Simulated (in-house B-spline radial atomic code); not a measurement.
# U⁵⁰⁺: excited configurations

How much energy does it take to promote electrons of U⁵⁰⁺ to other shells? Each configuration is solved by itself and compared with the reference.

Method: Dirac-Hartree-Fock, average of configuration, Fermi nucleus, basis-set limit. Code: in-house B-spline radial atomic code version 1.

### 1 The atom as given

```
element       : uranium (Z = 92)
charge        : +50
electrons     : 42
configuration : [Kr] 4d6
Hamiltonian   : Dirac-Coulomb
nucleus       : Fermi, rms radius 5.857 fm
```

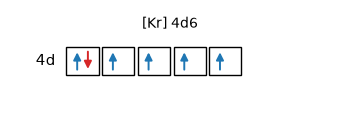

Outer shells as boxes.

The boxes draw the filling by Hund's rule, which heavy ions in jj coupling don't follow; these runs average over all states of the configuration.

The run's settings:

```ini
Z = 92
electrons = 42.0
configuration = [Kr] 4d6
hamiltonian = dirac
method = hf
spin_polarised = False
nucleus = fermi
rms_radius = 5.8571
mass_number = 238
atomic_mass = 238.050786936
speed_of_light = 137.035999084
```

The reference is known from an earlier run: -26283.923589 hartree in all. Up to eight levels, counted from the top:

```
orbital  occupation  energy (eV)  <r> (bohr)
  3p3/2           4     -6787.78      0.1542
  3d3/2           4     -6227.57      0.1331
  3d5/2           6     -6043.04      0.1382
  4s1/2           2     -3635.51      0.2975
  4p1/2           2     -3467.45      0.2933
  4p3/2           4     -3176.34      0.3194
  4d3/2         2.4     -2927.92      0.3072
  4d5/2         3.6     -2869.67      0.3146
```

### 2 Run with [Kr] 4d5 6f1

Settings: those of step 1 with these lines changed.

```diff
@@ -2,3 +2,3 @@
 electrons = 42.0
-configuration = [Kr] 4d6
+configuration = [Kr] 4d5 6f1
 hamiltonian = dirac
```

From the run's result record (rounded, not every field):

```text
status: converged
iterations: 8
energy [hartree]: {"total": -26216.9636945, "kinetic": 32428.0460727, "nuclear": -63637.1690094, "coulomb": 5349.93540713, "exact_exchange": -357.776164965}
breit [hartree]: {"gaunt": 40.87058, "retardation": -4.240296, "frequency_dependence": -1.009342}
qed [hartree]: {"self_energy": 33.88292, "uehling": -8.440086, "wichmann_kroll": 0.449631}
total_with_corrections [hartree]: -26155.4142324
orbitals [hartree, bohr; first row names the columns]:
  - ["name", "occ", "eps", "<r>"]
  - ["1s1/2", 2.0, -4373.7052, 0.013659]
  - ["2s1/2", 2.0, -900.52163, 0.0565]
  - ["2p1/2", 2.0, -870.84297, 0.045809]
  - ["2p3/2", 4.0, -729.94419, 0.055973]
  - ["3s1/2", 2.0, -298.14606, 0.14554]
  - ["3p1/2", 2.0, -284.91884, 0.13672]
  - ["3p3/2", 4.0, -251.28989, 0.15401]
  - ["3d3/2", 4.0, -230.76145, 0.13296]
  - ["3d5/2", 6.0, -223.96293, 0.13808]
  - ["4s1/2", 2.0, -134.92859, 0.29671]
  - ["4p1/2", 2.0, -128.73344, 0.29236]
  - ["4p3/2", 4.0, -117.95602, 0.31829]
  - ["4d3/2", 2.0, -108.96055, 0.30585]
  - ["4d5/2", 3.0, -106.79959, 0.3131]
  - ["6f5/2", 0.42857, -39.395806, 0.85321]
  - ["6f7/2", 0.57143, -39.24092, 0.85729]
sum_r [bohr^k]: {"-1": 691.8573, "1": 7.854514, "2": 2.680007}
energy_minus_base [hartree]: 66.9598945
energy_minus_base_with_corrections [hartree]: 66.8891393
```

Wall time 0.63 s (1 thread, shared host).

energy_minus_base is the energy less that of the reference run.

### 3 [Kr] 4d5 6d1

Settings: those of step 2 with these lines changed.

```diff
@@ -2,3 +2,3 @@
 electrons = 42.0
-configuration = [Kr] 4d5 6f1
+configuration = [Kr] 4d5 6d1
 hamiltonian = dirac
```

Main fields:

```text
status: converged
iterations: 8
energy [hartree]: {"total": -26219.7286491, "kinetic": 32431.4436038, "nuclear": -63643.350252, "coulomb": 5349.96318373, "exact_exchange": -357.785184663}
breit [hartree]: {"gaunt": 40.88606, "retardation": -4.242693, "frequency_dependence": -1.009446}
qed [hartree]: {"self_energy": 33.88333, "uehling": -8.440005, "wichmann_kroll": 0.4496267}
total_with_corrections [hartree]: -26158.1657269
orbitals [hartree, bohr; first row names the columns]:
  - ["name", "occ", "eps", "<r>"]
  - ["1s1/2", 2.0, -4373.6369, 0.013659]
  - ["2s1/2", 2.0, -900.48564, 0.056501]
  - ["2p1/2", 2.0, -870.79777, 0.04581]
  - ["2p3/2", 4.0, -729.90878, 0.055976]
  - ["3s1/2", 2.0, -298.16284, 0.14554]
  - ["3p1/2", 2.0, -284.93195, 0.13672]
  - ["3p3/2", 4.0, -251.30621, 0.15402]
  - ["3d3/2", 4.0, -230.77255, 0.13296]
  - ["3d5/2", 6.0, -223.97593, 0.13808]
  - ["4s1/2", 2.0, -134.94247, 0.29669]
  - ["4p1/2", 2.0, -128.74769, 0.29233]
  - ["4p3/2", 4.0, -117.96722, 0.31827]
  - ["4d3/2", 2.0, -108.97555, 0.30578]
  - ["4d5/2", 3.0, -106.81414, 0.31302]
  - ["6d3/2", 0.4, -42.368808, 0.84904]
  - ["6d5/2", 0.6, -41.874034, 0.85974]
sum_r [bohr^k]: {"-1": 691.9245, "1": 7.85399, "2": 2.672431}
energy_minus_base [hartree]: 64.1949398
energy_minus_base_with_corrections [hartree]: 64.1376448
```

Wall time 0.55 s (1 thread, shared host).

### 4 Run with [Ar] 3d10 4s2 4p5 4d6 7d1

Settings: those of step 3 with these lines changed.

```diff
@@ -2,3 +2,3 @@
 electrons = 42.0
-configuration = [Kr] 4d5 6d1
+configuration = [Ar] 3d10 4s2 4p5 4d6 7d1
 hamiltonian = dirac
```

Main fields:

```text
status: converged
iterations: 8
energy [hartree]: {"total": -26193.8524166, "kinetic": 32391.6516536, "nuclear": -63561.7938335, "coulomb": 5331.92163165, "exact_exchange": -355.631868277}
breit [hartree]: {"gaunt": 40.77227, "retardation": -4.227027, "frequency_dependence": -1.001439}
qed [hartree]: {"self_energy": 33.86105, "uehling": -8.437743, "wichmann_kroll": 0.4494691}
total_with_corrections [hartree]: -26132.3998132
orbitals [hartree, bohr; first row names the columns]:
  - ["name", "occ", "eps", "<r>"]
  - ["1s1/2", 2.0, -4374.3902, 0.013658]
  - ["2s1/2", 2.0, -900.932, 0.056497]
  - ["2p1/2", 2.0, -871.27659, 0.045809]
  - ["2p3/2", 4.0, -730.34841, 0.055976]
  - ["3s1/2", 2.0, -298.52922, 0.14555]
  - ["3p1/2", 2.0, -285.28158, 0.13685]
  - ["3p3/2", 4.0, -251.65763, 0.1542]
  - ["3d3/2", 4.0, -231.16667, 0.13295]
  - ["3d5/2", 6.0, -224.36976, 0.13807]
  - ["4s1/2", 2.0, -135.11998, 0.29664]
  - ["4p1/2", 1.6667, -129.1513, 0.29213]
  - ["4p3/2", 3.3333, -118.37728, 0.31795]
  - ["4d3/2", 2.4, -109.22579, 0.30575]
  - ["4d5/2", 3.6, -107.06497, 0.31295]
  - ["7d3/2", 0.4, -30.354618, 1.2053]
  - ["7d5/2", 0.6, -30.055598, 1.2178]
sum_r [bohr^k]: {"-1": 691.038, "1": 8.210933, "2": 3.50043}
energy_minus_base [hartree]: 90.0711724
energy_minus_base_with_corrections [hartree]: 89.9035585
```

It took 0.57 s on 1 thread, shared host.

### 5 Run with [Kr] 4d5 8d1

Settings: those of step 4 with these lines changed.

```diff
@@ -2,3 +2,3 @@
 electrons = 42.0
-configuration = [Ar] 3d10 4s2 4p5 4d6 7d1
+configuration = [Kr] 4d5 8d1
 hamiltonian = dirac
```

Main fields:

```text
status: converged
iterations: 8
energy [hartree]: {"total": -26200.3650556, "kinetic": 32411.8039446, "nuclear": -63578.0762949, "coulomb": 5323.515971, "exact_exchange": -357.608676295}
breit [hartree]: {"gaunt": 40.87216, "retardation": -4.239922, "frequency_dependence": -1.009509}
qed [hartree]: {"self_energy": 33.88393, "uehling": -8.440202, "wichmann_kroll": 0.4496372}
total_with_corrections [hartree]: -26138.8129324
orbitals [hartree, bohr; first row names the columns]:
  - ["name", "occ", "eps", "<r>"]
  - ["1s1/2", 2.0, -4374.3506, 0.013659]
  - ["2s1/2", 2.0, -901.18741, 0.0565]
  - ["2p1/2", 2.0, -871.50362, 0.04581]
  - ["2p3/2", 4.0, -730.60999, 0.055974]
  - ["3s1/2", 2.0, -298.8132, 0.14553]
  - ["3p1/2", 2.0, -285.58693, 0.13671]
  - ["3p3/2", 4.0, -251.9518, 0.154]
  - ["3d3/2", 4.0, -231.42888, 0.13294]
  - ["3d5/2", 6.0, -224.62946, 0.13806]
  - ["4s1/2", 2.0, -135.52385, 0.29658]
  - ["4p1/2", 2.0, -129.3303, 0.29222]
  - ["4p3/2", 4.0, -118.5395, 0.31811]
  - ["4d3/2", 2.0, -109.55087, 0.30564]
  - ["4d5/2", 3.0, -107.38655, 0.31287]
  - ["8d3/2", 0.4, -22.824113, 1.6203]
  - ["8d5/2", 0.6, -22.629255, 1.6347]
sum_r [bohr^k]: {"-1": 691.215, "1": 8.625331, "2": 4.819837}
energy_minus_base [hartree]: 83.5585334
energy_minus_base_with_corrections [hartree]: 83.4904393
```

It took 0.56 s on 1 thread, shared host.

### 6 [Kr] 4d5 6g1

Settings: those of step 5 with these lines changed.

```diff
@@ -2,3 +2,3 @@
 electrons = 42.0
-configuration = [Kr] 4d5 8d1
+configuration = [Kr] 4d5 6g1
 hamiltonian = dirac
```

Main fields:

```text
status: converged
iterations: 8
energy [hartree]: {"total": -26214.9278974, "kinetic": 32426.00165, "nuclear": -63632.7582609, "coulomb": 5349.50770084, "exact_exchange": -357.678987296}
breit [hartree]: {"gaunt": 40.86212, "retardation": -4.238085, "frequency_dependence": -1.009422}
qed [hartree]: {"self_energy": 33.88354, "uehling": -8.440199, "wichmann_kroll": 0.449637}
total_with_corrections [hartree]: -26153.3842221
orbitals [hartree, bohr; first row names the columns]:
  - ["name", "occ", "eps", "<r>"]
  - ["1s1/2", 2.0, -4373.7558, 0.013659]
  - ["2s1/2", 2.0, -900.57671, 0.056499]
  - ["2p1/2", 2.0, -870.89747, 0.045809]
  - ["2p3/2", 4.0, -729.99894, 0.055973]
  - ["3s1/2", 2.0, -298.16228, 0.14552]
  - ["3p1/2", 2.0, -284.93938, 0.1367]
  - ["3p3/2", 4.0, -251.29936, 0.15399]
  - ["3d3/2", 4.0, -230.78333, 0.13293]
  - ["3d5/2", 6.0, -223.98214, 0.13805]
  - ["4s1/2", 2.0, -134.88764, 0.29668]
  - ["4p1/2", 2.0, -128.69415, 0.29232]
  - ["4p3/2", 4.0, -117.91402, 0.31826]
  - ["4d3/2", 2.0, -108.92222, 0.30581]
  - ["4d5/2", 3.0, -106.76055, 0.31305]
  - ["6g7/2", 0.44444, -37.304323, 0.82292]
  - ["6g9/2", 0.55556, -37.244112, 0.82495]
sum_r [bohr^k]: {"-1": 691.8093, "1": 7.822106, "2": 2.617042}
energy_minus_base [hartree]: 68.9956916
energy_minus_base_with_corrections [hartree]: 68.9191496
```

It took 0.68 s on 1 thread, shared host.

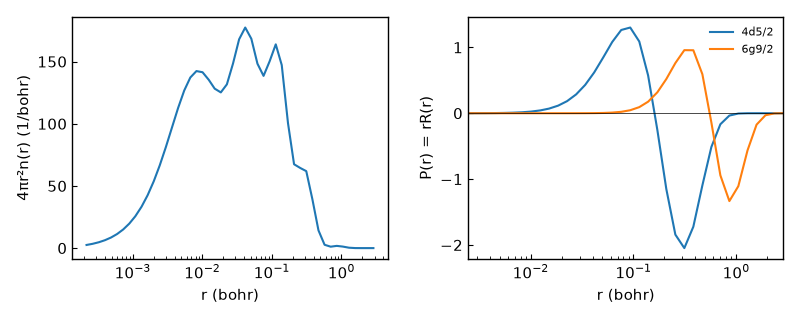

Radial density (left) and the radial functions of 4d5/2, 6g9/2 (right).

Clear maxima of the radial density (full grid of the record): 0.0083, 0.042, 0.11, 0.86 bohr.

### 7 The excitation energies

| net move | configuration | energy above the reference (eV) | with Breit, QED, recoil (eV) | largest <r> (bohr) |
| --- | --- | --- | --- | --- |
| 4d → 6d | [Kr] 4d5 6d1 | 1746.83 | 1745.27 | 0.860 |
| 4d → 6f | [Kr] 4d5 6f1 | 1822.07 | 1820.15 | 0.857 |
| 4d → 6g | [Kr] 4d5 6g1 | 1877.47 | 1875.39 | 0.825 |
| 4d → 8d | [Kr] 4d5 8d1 | 2273.74 | 2271.89 | 1.63 |
| 4p → 7d | [Ar] 3d10 4s2 4p5 4d6 7d1 | 2450.96 | 2446.40 | 1.22 |

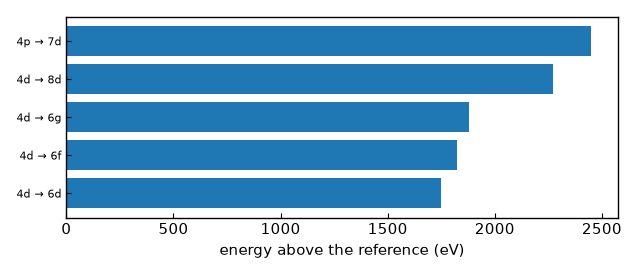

Energy of each configuration above the reference.

Quantum defects of the promoted electron, δ = n − ζ/√(−2ε) with ζ = 51 and ε its orbital energy in hartree:

| promotion | δ |
| --- | --- |
| 4d → 6d | 0.440 |
| 4d → 6f | 0.248 |
| 4d → 6g | 0.093 |
| 4d → 8d | 0.432 |
| 4p → 7d | 0.435 |

**Reading.** The lowest of them is 4d → 6d at 1746.83 eV and the highest 4p → 7d at 2450.96 eV. Of those tabulated, the defect is largest for 6d (0.44) and least for 6g (0.09). Two partly filled shells share a symmetry and can mix in the average, which may lower the energy, for: 4d → 6d; 4d → 8d; 4p → 7d. These are averages over configurations, without correlation, not spectroscopic levels.
